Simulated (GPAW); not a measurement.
# Magnetic state of Mn3ZnN from several starts

Wanted: the moments of Mn3ZnN and the energy of each order that was tried.

Main program and level: GPAW 26.7.0; PBE; plane waves with GPAW's PAW setups, scalar-relativistic.

### 1. Set-up

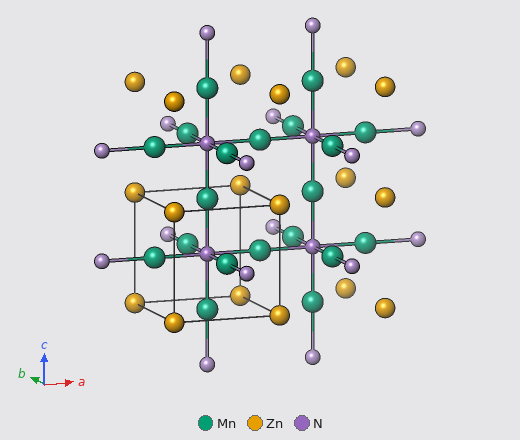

The cell as given, slightly off an axis (manganese teal, zinc orange, nitrogen purple). 2×1×2 cells are drawn. Some periodic images of atoms are drawn too.

### 2. Run 1 (ferro +++)

Parallel moments need no larger cell; this start tests for a ferromagnetic state only.

File order1.py:

```python
import json
import numpy as np
from ase import Atoms
from ase.parallel import paropen, parprint
from gpaw import GPAW

atoms = Atoms(['Mn', 'Mn', 'Mn', 'Zn', 'N'],
    cell=[[3.902, 0.0, 0.0],
         [0.0, 3.902, 0.0],
         [0.0, 0.0, 3.902]],
    scaled_positions=[[0.0, 0.5, 0.5],
         [0.5, 0.0, 0.5],
         [0.5, 0.5, 0.0],
         [0.0, 0.0, 0.0],
         [0.5, 0.5, 0.5]],
    pbc=True,
    magmoms=[3.5, 3.5, 3.5, 0.0, 0.0])
atoms.calc = GPAW(mode={'name': 'pw', 'ecut': 700},
    xc='PBE',
    kpts={'size': (8, 8, 8), 'gamma': True},
    occupations={'name': 'fermi-dirac', 'width': 0.05},
    convergence={'density': 1e-05, 'energy': 1e-05},
    maxiter=200,
    symmetry={'tolerance': 1e-4},
    txt='order1.txt')
e = atoms.get_potential_energy(force_consistent=True)
res = {'free_energy': e, 'energy_sigma0': atoms.get_potential_energy(), 'fermi_energy': atoms.calc.get_fermi_level()}
res['moments'] = atoms.get_magnetic_moments().tolist()
res['total'] = atoms.get_magnetic_moment()
parprint('site moments (muB):', np.round(res['moments'], 3))
parprint(f"total moment: {res['total']:.3f} muB")
parprint(f'free energy: {e:.6f} eV')
atoms.calc.write('order1.gpw')
with paropen('results.json', 'w') as f:
    json.dump(res, f)
```

Run with:

```
$ OMP_NUM_THREADS=1 mpirun -n 4 gpaw python order1.py > order1.log
```

Output:

```text
site moments (muB): [ 2.254  2.254  2.254 -0.099 -0.069]
total moment: 6.692 muB
free energy: -39.350083 eV

--- order1.txt ---
Input parameters:
  mode=PW(ecut=700),
  convergence={'density': 1e-05, 'energy': 1e-05},
  kpts=MonkhorstPack(size=(8, 8, 8), gamma=True),
  maxiter=200,
  occupations=Occupations(name='fermi-dirac', width=0.05),
  symmetry=Symmetry(tolerance=0.0001),
  xc=XC(name='PBE')

Diagonalizing LCAO Hamiltonian
Converting LCAO to pw mode
   .---------.
  /|         |
 * |         |
 |Mn   N     |
 | |  Mn     |
 | .---------.
 |/    Mn   /
 Zn--------*

Atoms  # Å, Bohr magnetons
|   | symbol |        x |        y |        z |    initial magnetic moments |
|---|--------|----------|----------|----------|-----------------------------|
| 0 |     Mn | 0.000000 | 1.951000 | 1.951000 | ( 0.0000,  0.0000,  3.5000) |
| 1 |     Mn | 1.951000 | 0.000000 | 1.951000 | ( 0.0000,  0.0000,  3.5000) |
| 2 |     Mn | 1.951000 | 1.951000 | 0.000000 | ( 0.0000,  0.0000,  3.5000) |
| 3 |     Zn | 0.000000 | 0.000000 | 0.000000 | ( 0.0000,  0.0000,  0.0000) |
| 4 |      N | 1.951000 | 1.951000 | 1.951000 | ( 0.0000,  0.0000,  0.0000) |

Unit cell  # Å
| periodic |        x |        y |        z |  lengths |    angles |
|----------|----------|----------|----------|----------|-----------|
|      yes | 3.902000 | 0.000000 | 0.000000 | 3.902000 | 90.000000 |
|      yes | 0.000000 | 3.902000 | 0.000000 | 3.902000 | 90.000000 |
|      yes | 0.000000 | 0.000000 | 3.902000 | 3.902000 | 90.000000 |

Number of symmetries: 48

BZ-sampling:
  Number of BZ points: 512
  Number of IBZ points: 35

  Monkhorst-Pack size: [8, 8, 8]
  Monkhorst-Pack shift: [0.0625, 0.0625, 0.0625]

K-points  # in reciprocal-cell coordinates
|     |                                coordinates |     weight |
|-----|--------------------------------------------|------------|
|   0 | (  0.00000000,   0.00000000,   0.00000000) | 0.00195312 |
|   1 | (  0.12500000,   0.00000000,   0.00000000) | 0.01171875 |
|   2 | (  0.12500000,   0.12500000,   0.00000000) | 0.02343750 |
|   3 | (  0.12500000,   0.12500000,   0.12500000) | 0.01562500 |
|   4 | (  0.25000000,   0.00000000,   0.00000000) | 0.01171875 |
|   5 | (  0.25000000,   0.12500000,   0.00000000) | 0.04687500 |
|   6 | (  0.25000000,   0.12500000,   0.12500000) | 0.04687500 |
|   7 | (  0.25000000,   0.25000000,   0.00000000) | 0.02343750 |
|   8 | (  0.25000000,   0.25000000,   0.12500000) | 0.04687500 |
|   9 | (  0.25000000,   0.25000000,   0.25000000) | 0.01562500 |
| ... |                                            |            |
|  34 | (  0.50000000,   0.50000000,   0.50000000) | 0.00195312 |

Plane wave coefficients: 2522
Cutoff: 700.0 eV

Spin-components: 2 (collinear spins)
Bands:           48
Projectors:      29
Spin-degeneracy: 1
Datatype:        complex128

Parallelization:
  kpt:    4
  domain: 1
  band:   1

Density:
  Valence electrons: 62.0
  Components: 2
  Grid points: [24 24 24]
  Charge: 0.0  # |e|

Potential:
  Grid points: [24 24 24]

species:
  Mn:
    name:    Manganese
    Z:       25.0
    valence: 15
    core:    10
    charge:  0.0  # [|e|]
    compensation charges:
      type: gauss
      rc: 0.38  # [Å]
      lmax: 2
    cutoffs:
      filter: 2.14  # [Å]
      core: 0.86  # [Å]
    projectors
    | kind |    occ | energy [eV] | rcut [Å] |
    |------|--------|-------------|----------|
    |   3s |  2.000 |     -85.859 |    1.275 |
    |   4s |  2.000 |      -5.106 |    1.275 |
    |   3p |  6.000 |     -54.597 |    1.281 |
    |   4p |  0.000 |      -1.371 |    1.281 |
    |   3d |  5.000 |      -6.771 |    1.138 |
    |    d |        |      20.441 |    1.138 |

    Using partial waves for Mn as LCAO basis

  Zn:
    name:    Zinc
    Z:       30.0
    valence: 12
    core:    18
    charge:  0.0  # [|e|]
    compensation charges:
      type: gauss
      rc: 0.37  # [Å]
      lmax: 2
    cutoffs:
      filter: 2.14  # [Å]
      core: 2.28  # [Å]
    projectors
    | kind |    occ | energy [eV] | rcut [Å] |
    |------|--------|-------------|----------|
    |   4s |  2.000 |      -5.977 |    1.286 |
    |   4p |  0.000 |      -1.117 |    1.270 |
    |   3d | 10.000 |     -10.142 |    1.180 |
    |    s |        |      21.234 |    1.286 |
    |    p |        |      26.095 |    1.270 |
    |    d |        |      17.070 |    1.180 |

    Using partial waves for Zn as LCAO basis

  N:
    name:    Nitrogen
    Z:       7.0
    valence: 5
    core:    2
    charge:  0.0  # [|e|]
    compensation charges:
      type: gauss
      rc: 0.18  # [Å]
      lmax: 2
    cutoffs:
      filter: 1.11  # [Å]
      core: 0.96  # [Å]
    projectors
    | kind |    occ | energy [eV] | rcut [Å] |
    |------|--------|-------------|----------|
    |   2s |  2.000 |     -18.583 |    0.603 |
    |   2p |  3.000 |      -7.089 |    0.529 |
    |    s |        |       8.629 |    0.603 |
    |    p |        |      20.123 |    0.529 |
    |    d |        |       0.000 |    0.577 |

    Using partial waves for N as LCAO basis

Reference energy: -144885.312375  # eV

eigensolver:
  PPCG
  Converge bands: occupied
  niter=2

density mixing:
  MSR1-Mixer
  Pratt-step length: 0.05
  Maximum mixing coefficient: 0.75
  Old densities: 10
  SVD Regularization: 0.005
  Good broyden scale: 1.0
  Trust region scale: 1.0
  Backstep threshold: 4.0
  History deletion threshold: 6.0
  Fourier metric: weight=20.0, sigma=0.015

occupation numbers:
  Fermi-Dirac:
    width: 0.0500  # eV

poisson solver:
  ecut: 5600.0  # eV

xc functional:
  name: PBE with 2 nearest neighbor stencil

convergence criteria:
- Maximum integral of absolute [dens]ity change: 1e-05 electrons / valence electron
- Maximum [total energy] change in last 3 cyles: 1e-05 eV / valence electron
- Maximum integral of absolute [eigenst]ate change: 4e-08 eV^2 / valence electron
maximum number of iterations: 200

SCF iterations
|iter     |      energy | eigst |  dens |  magmom |
|---------|-------------|-------|-------|---------|
|iter:   1|       0s |  -40.988148 | +0.55 |       | +10.5141|
|iter:   2|       3s |  -40.310026 | -1.32 | -1.20 | +10.4583|
|iter:   3|       6s |  -39.226357 | -1.12 | -1.26 |  +9.8594|
|iter:   4|       8s |  -39.173913 | -2.10 | -1.44 |  +9.6066|
|iter:   5|      11s |  -39.248909 | -2.91 | -1.58 |  +9.0824|
|iter:   6|      14s |  -39.296892 | -2.69 | -1.79 |  +8.3479|
|iter:   7|      17s |  -39.305556 | -3.60 | -2.24 |  +8.0246|
|iter:   8|      20s |  -39.313443 | -3.61 | -2.28 |  +7.5572|
|iter:   9|      23s |  -39.320594 | -3.27 | -2.32 |  +7.1538|
|iter:  10|      26s |  -39.323546 | -3.18 | -2.46 |  +6.8314|
|iter:  11|      29s |  -39.323719 | -4.34 | -2.96 |  +6.7413|
|iter:  12|      32s |  -39.323719c| -4.83 | -3.36 |  +6.6792|
|iter:  13|      35s |  -39.323716c| -6.48 | -4.14 |  +6.6802|
|iter:  14|      38s |  -39.323718c| -6.79 | -4.44 |  +6.6894|
|iter:  15|      41s |  -39.323719c| -7.90c| -4.97 |  +6.6914|
|iter:  16|      43s |  -39.323719c| -7.77c| -5.23c|  +6.6925|

Converged in 16 steps
Energy contributions relative to reference atoms: (reference = -144885.312375)

Energy contributions:
  Kinetic:           8.811294
  Coulomb:          -7.343000
  Zero:              0.523223
  External:          0.000000
  Xc:              -41.288873
  Entropy:          -0.052727
  Spinorbit:         0.000000
  ----------------------------
  Free energy:     -39.350083
  Extrapolated:    -39.323719

dipole moment: (-16.262166, -16.262166, -16.262166)  # |e|*Ang

Total magnetic moment: (0.000000, 0.000000, 6.692459)

Local magnetic moments
|        x |        y |         z |
|----------|----------|-----------|
| 0.000000 | 0.000000 |  2.254320 |  # Mn   0
| 0.000000 | 0.000000 |  2.254320 |  # Mn   1
| 0.000000 | 0.000000 |  2.254320 |  # Mn   2
| 0.000000 | 0.000000 | -0.099316 |  # Zn   3
| 0.000000 | 0.000000 | -0.068500 |  # N    4

Fermi level: 8.637
Eigenvalues  # (at kpt = [0.000, 0.000, 0.000])
| band index |      eig [eV] | occ [0-1] |      eig [eV] | occ [0-1] |
|------------|---------------|-----------|---------------|-----------|
|          0 |       -71.774 |     1.000 |       -69.241 |     1.000 |
|        ... |               |           |               |           |
|         24 |         5.203 |     1.000 |         6.877 |     1.000 |
|         25 |         5.733 |     1.000 |         7.288 |     1.000 |
|         26 |         5.733 |     1.000 |         7.288 |     1.000 |
|         27 |         7.335 |     1.000 |         9.597 |     0.000 |
|         28 |         7.335 |     1.000 |         9.597 |     0.000 |
|         29 |         7.335 |     1.000 |         9.825 |     0.000 |
|         30 |         7.492 |     1.000 |         9.825 |     0.000 |
|         31 |         7.492 |     1.000 |         9.825 |     0.000 |
|         32 |         8.445 |     0.979 |        10.763 |     0.000 |
|         33 |         8.513 |     0.923 |        10.763 |     0.000 |
|         34 |         8.513 |     0.923 |        10.763 |     0.000 |
|         35 |         8.513 |     0.923 |        10.890 |     0.000 |
|         36 |        10.718 |     0.000 |        11.742 |     0.000 |
|         37 |        11.763 |     0.000 |        11.742 |     0.000 |
|         38 |        11.763 |     0.000 |        11.742 |     0.000 |
|        ... |               |           |               |           |
|         47 |        23.483 |     0.000 |        23.577 |     0.000 |

No gap
No difference between direct/indirect transitions
```

Run time: 52 s. Hardware: 4 MPI ranks of Arm Neoverse V2, shared host; peak memory 0.96 GiB.

Spin moment in the augmentation sphere by atom:

```
atom  spin moment in the augmentation sphere (μB)
 Mn1                                         2.25
 Mn2                                         2.25
 Mn3                                         2.25
 Zn4                                        -0.10
  N5                                        -0.07
```

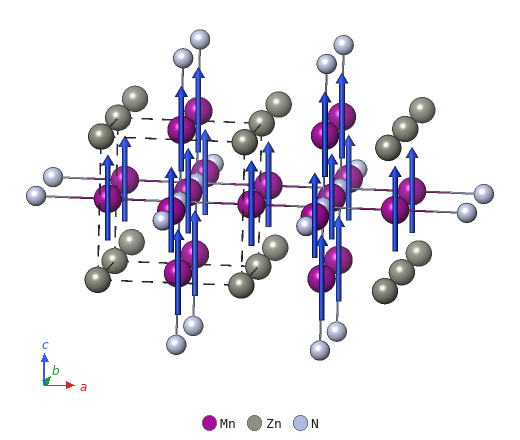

Spin moment in the augmentation sphere as arrows, the longest 2.25 μB. Up and down stand for the sign. Arrows give size and sign along the axis of quantisation, drawn up and down the page. 2×2×1 cells are drawn. Some periodic images of atoms are drawn too.

Numbers from this step:

* magnetization: 6.692 μB
* final state: ferromagnetic

After 16 cycles the largest moment stands at 2.25 μB.

(Part 1 of 3 ends here.)

[Logs and program files are shortened in this print: banners, set-up blocks, solver, clock and traceback lines can be left out without a mark of their own.]

[Logs are printed without paths, hosts, clocks, repeated set-up lines and the standing remarks that a program may print on its own settings, such as how far it seeks lower states.]

[Hosts, paths, dates, database ids (printed as entryN), source tags and the programs' standing remarks are cut or masked in the printed files.]

[Where a cell is said to come from a database of computed structures, the database is the Materials Project.]
